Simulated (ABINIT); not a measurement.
# AlPO4 (P6_3mc): G0W0 with ABINIT, start to end, part 3 of 3

Wanted: ground state, empty states, screening and self-energy for AlPO4 (P6_3mc).

ABINIT 10.8.3; LDA and many-body steps on it, plane waves. Known limits of the many-body steps: not at the basis limit; coarse k mesh.

So far. Step 4 (Empty states on the mesh, 3×3×2 mesh, 533 bands): On this mesh the gap is 5.343 eV. Step 5 (Screening, 3×3×2 mesh, 485 bands, screening to 201.4 eV): Local fields lower ε∞ by 9 %. On a Γ-centred mesh this coarse the value itself is usually too large, while a short band sum pulls it down.

## Step 6: Self-energy, 3×3×2 mesh, 485 bands, screening to 201.4 eV

The self-energy is evaluated for the states that the input lists, and the levels follow from it, in one-shot runs by the linearised quasiparticle equation.

This step: G0W0 on LDA, plane waves, norm-conserving pseudopotentials.

Contents of run.abi:

```
acell 3*1.0 Angstrom
rprim 
  5.286038595291 -0.000000000023 0.000000000000
  -2.643019297626 4.577843708919 0.000000000000
  0.000000000000 0.000000000000 8.629421130000
ntypat 3
znucl 13 15 8
natom 12
typat 1 1 2 2 3 3 3 3 3 3 3 3
xred 
  0.333333333333 0.666666666667 0.061953480000
  0.666666666667 0.333333333333 0.561953480000
  0.666666666667 0.333333333333 0.936991050000
  0.333333333333 0.666666666667 0.436991050000
  0.021461586667 0.510730793333 0.495434450000
  0.510730793333 0.021461586667 0.995434450000
  0.978538413333 0.489269206667 0.995434450000
  0.333333333333 0.666666666667 0.261550200000
  0.666666666667 0.333333333333 0.761550200000
  0.489269206667 0.510730793333 0.495434450000
  0.489269206667 0.978538413333 0.495434450000
  0.510730793333 0.489269206667 0.995434450000
pp_dirpath "pseudos"
pseudos "Al.upf, P.upf, O.upf"
ecut 36
ngkpt 3 3 2
nshiftk 1
shiftk 0 0 0
kptopt 1
chksymbreak 0
istwfk *1
occopt 1
irdwfk 1
optdriver 4
nband 485
gwcalctyp 0
ecutsigx 36
symsigma 1
nkptgw 2
kptgw 
  0.0000000000 0.0000000000 0.0000000000
  0.0000000000 0.0000000000 0.5000000000
bdgw 
  31 34
  31 34
ecuteps 7.4
irdscr 1
ppmodel 1
indata_prefix "in"
outdata_prefix "out"
tmpdata_prefix "tmp"
```

Started as:

```
$ OMP_NUM_THREADS=1 mpirun -n 8 abinit run.abi > log
```

Numbers of over 12 decimals in the logs are rounded to 6 here.

The log of the run:

```text
.Version 10.8.3 of ABINIT. v10.8.2 released Aug 2026.

 Symmetries : space group P6_3 m c (#186); Bravais hP (primitive hexag.)
[... echo of the input left out ...]
== DATASET  1 ==================================================================
-   mpi_nproc: 8, omp_nthreads: 1 (-1 if OMP is not activated)

--- !DatasetInfo
iteration_state: {dtset: 1, }
dimensions: {natom: 12, nkpt: 6, mband: 485, nsppol: 1, nspinor: 1, nspden: 1, mpw: 14624, }
cutoff_energies: {ecut:  36.0, pawecutdg:  -1.0, }
electrons: {nelect:   6.40000000E+01, charge:   0.00000000E+00, occopt:   1.00000000E+00, tsmear:   1.00000000E-02, }

 SIGMA: Calculation of the GW corrections

 Based on a program developped by R.W. Godby, V. Olevano, G. Onida, and L. Reining.
 Incorporated in ABINIT by V. Olevano, G.-M. Rignanese, and M. Torrent.
.Using double precision arithmetic ; gwpc =  8

[... cell and pseudopotentials left out ...]
--------------------------------------------------------------------------------

 ==== K-mesh for the wavefunctions ====
 Number of points in the irreducible wedge :     6
[... list of points left out ...]
 Together with 12 symmetry operations and time-reversal symmetry
 yields    18 points in the full Brillouin Zone.

 ==== Q-mesh for screening function ====
 Number of points in the irreducible wedge :     6
[... list of points left out ...]
 Together with 12 symmetry operations and time-reversal symmetry
 yields    18 points in the full Brillouin Zone.

 vcoul_init : cutoff-mode = AUXILIARY_FUNCTION
 q-points for optical limit:   1
     1)      0.000010    0.000020    0.000030
 setmesh: FFT mesh size selected  =    48x   48x   90
          total number of points  =       207360

 Number of electrons calculated from density =   64.0000; Expected =   64.0000
 average of density, n =  0.045416
 r_s =    1.7387
 omega_plasma =   20.5571 [eV]

 === KS Band Gaps ===
  >>>> For spin  1
   Minimum direct gap =   5.3430 [eV], located at k-point      :   0.0000  0.0000  0.0000
   Fundamental gap    =   5.3430 [eV], Top of valence bands at :   0.0000  0.0000  0.0000
                                       Bottom of conduction at :   0.0000  0.0000  0.0000
 SIGMA fundamental parameters:
 PLASMON POLE MODEL  1
 number of plane-waves for SigmaX                14547
 number of plane-waves for SigmaC and W           1351
 number of plane-waves for wavefunctions         14547
 number of bands                                   485
 number of independent spin polarizations            1
 number of spinorial components                      1
 number of k-points in IBZ                           6
 number of q-points in IBZ                           6
 number of symmetry operations                      12
 number of k-points in BZ                           18
 number of q-points in BZ                           18
 number of frequencies for dSigma/dE                 9
 frequency step for dSigma/dE [eV]                0.25
 number of omega for Sigma on real axis              0
 max omega for Sigma on real axis  [eV]           0.00
 zcut for avoiding poles [eV]                     0.10

 EPSILON^-1 parameters (SCR file):
 dimension of the eps^-1 matrix on file           1351
 dimension of the eps^-1 matrix used              1351
 number of plane-waves for wavefunctions         14547
 number of bands                                   485
 number of q-points in IBZ                           6
 number of frequencies                               2
 number of real frequencies                          1
 number of imag frequencies                          1

 matrix elements of self-energy operator (all in [eV])

 Perturbative Calculation

--- !SelfEnergy_ee
iteration_state: {dtset: 1, }
kpoint     : [   0.000,    0.000,    0.000, ]
spin       : 1
KS_gap     :    5.343
QP_gap     :    8.484
Delta_QP_KS:    3.141
data: !SigmaeeData |
     Band     E0 <VxcDFT>   SigX SigC(E0)      Z dSigC/dE  Sig(E)    E-E0       E
       31  -1.641 -20.050 -25.868   3.645   0.814  -0.228 -21.818  -1.769  -3.410
       32  -1.636 -20.063 -25.878   3.644   0.814  -0.228 -21.830  -1.767  -3.402
       33   3.708  -8.016  -4.059  -2.414   0.891  -0.123  -6.641   1.375   5.082
       34   5.816  -9.901  -5.102  -2.846   0.876  -0.141  -8.190   1.711   7.527

--- !SelfEnergy_ee
iteration_state: {dtset: 1, }
kpoint     : [   0.000,    0.000,    0.500, ]
spin       : 1
KS_gap     :    6.064
QP_gap     :    9.260
Delta_QP_KS:    3.196
data: !SigmaeeData |
     Band     E0 <VxcDFT>   SigX SigC(E0)      Z dSigC/dE  Sig(E)    E-E0       E
       31  -1.638 -20.057 -25.873   3.645   0.814  -0.228 -21.824  -1.768  -3.406
       32  -1.638 -20.057 -25.873   3.645   0.814  -0.228 -21.824  -1.768  -3.406
       33   4.425  -8.299  -4.289  -2.403   0.889  -0.125  -6.871   1.428   5.854
       34   4.425  -8.299  -4.289  -2.403   0.889  -0.125  -6.871   1.428   5.854

== END DATASET(S) ==============================================================
================================================================================

 -outvars: echo values of variables after computation  --------
           etotal      0.0000000000E+00
            nband         485
             nkpt           6
          spgroup         186
 [... the other variables as echoed above ...]

 Calculation completed.
```

It took 4.2 min on 8 MPI ranks of Arm Neoverse V1, shared host; peak memory 11 GiB; 33 min of CPU time.

This step gave:

```
G0W0 gap on the points computed              : 8.484 eV
starting gap on the mesh                     : 5.343 eV
k of the valence top                         : 0, 0, 0
k of the conduction bottom                   : 0, 0, 0
Z at the valence top                         : 0.814
Z at the conduction bottom                   : 0.891
least direct G0W0 gap on the computed points : 8.484 eV
```

The gap on the mesh goes from 5.34 eV to 8.48 eV, a correction of +3.14 eV.

Limits: finite bands, cutoff and mesh; coarse k mesh. v1 is the top filled band, c1 the lowest empty one. The levels before and after the correction (eV, zero at the valence-band top of each column):

```tsv
	conduction bottom	valence top
Kohn-Sham	5.34	0.00
G0W0	8.48	0.00
```

```tsv
	level	energy (eV)
Kohn-Sham	Γ v2	-0.006
Kohn-Sham	Γ v1	0.000
Kohn-Sham	Γ c1	5.343
Kohn-Sham	Γ c2	7.451
G0W0	Γ v2	-0.008
G0W0	Γ v1	0.000
G0W0	Γ c1	8.484
G0W0	Γ c2	10.929
```

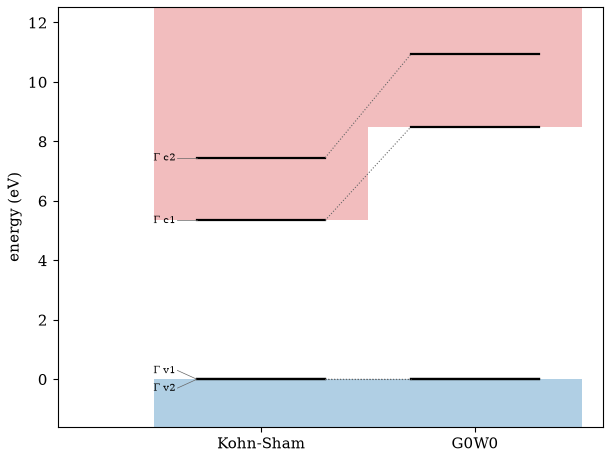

Levels before and after the correction. Shaded: valence and conduction bands.

## Step 7: Where the time went

Times are wall times on the hardware named with each run, good to a factor of about two.

```tsv
step	time	share	memory (GiB)
ground state	45 s	2 %	0.78
bands along the symmetry lines	95 s	4 %	1.1
empty states on the mesh	14 min	38 %	1.7
screening	16 min	44 %	8.9
self-energy	4.2 min	12 %	11
```

## Step 8: Results

```
LDA gap              : 5.34 eV, direct
G0W0 gap on the mesh : 8.48 eV
GW settings          : 3×3×2 mesh, 485 bands, screening to 201.4 eV, Godby-Needs plasmon pole
known limits         : not at the basis limit; coarse k mesh
```

**Reading.** G0W0 moves the gap on the mesh from 5.34 eV to 8.48 eV (+3.14 eV), with Z of 0.81 and 0.89 at the edges. Local fields lower the RPA ε∞ on this mesh from 2.14 to 1.95; a Γ-centred mesh this coarse tends to raise both, most where the direct gap is narrow, while a short band sum lowers them. Only 2 of the mesh's irreducible points were corrected, so a valley elsewhere could overtake. Bands and cutoff are finite, so the gap is not at the basis limit. The miss can reach some tenths of an eV and take either sign; the mesh is an error of its own. In the G0W0 run levels were corrected at 2 k points alone, so a gap called «on the mesh» is the least over those, and an edge elsewhere would be missed. The 3×3×2 mesh is coarse for this cell, which bears on the long-range parts of exchange and screening.

[Paths, hosts, dates, memory and timing lines, banners, echoed tables and standing remarks are left out of the program output.]

[Logs are printed without paths, hosts, clocks, repeated set-up lines and the standing remarks that a program may print on its own settings, such as how far it seeks lower states.]

[Runs of the session that timed out or met a known fault of the program may be left out.]

[Hosts, paths, dates, database ids (printed as entryN), source tags and the programs' standing remarks are cut or masked in the printed files.]

[G0W0 gaps are taken among the corrected bands and points alone; a level outside them can change the order at an edge.]

[Where the unnamed code stands beside ABINIT at settings called matched, ABINIT's density can come from a denser mesh and the files from another edition; pairs whose starting gaps differed by over 0.03 eV were left out, so agreement reads better than it is.]
